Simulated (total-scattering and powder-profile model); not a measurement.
# Preferred orientation in the powder pattern of BaCoS₂

BaCoS₂ (space group Cmme, No. 67); a = 6.441 Å, b = 6.493 Å and c = 8.941 Å. The lines were simulated for Cu Kα₁ and Kα₂ radiation, once for crystallites that point in all directions alike and once for a sample with a preferred orientation. Lines that stand closer than their width are drawn as one, and each pattern is scaled to its own strongest.

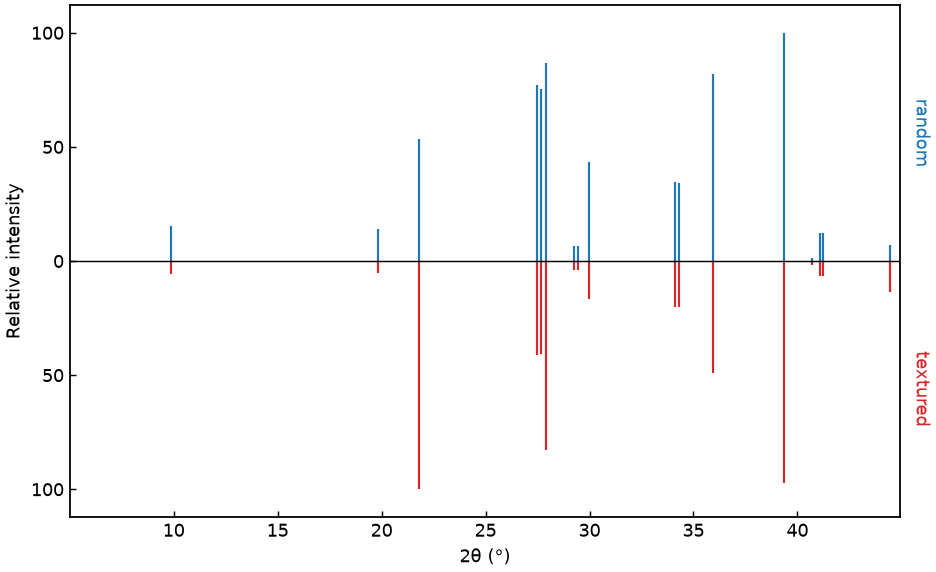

(111) at 21.8° changes most, from 54 % to 100 % of the strongest peak. The texture follows the March–Dollase function with parameter 0.5, under 1: crystallites lie mostly with (111) planes parallel to the sample's surface, as plates do, and reflections of planes near to them gain.
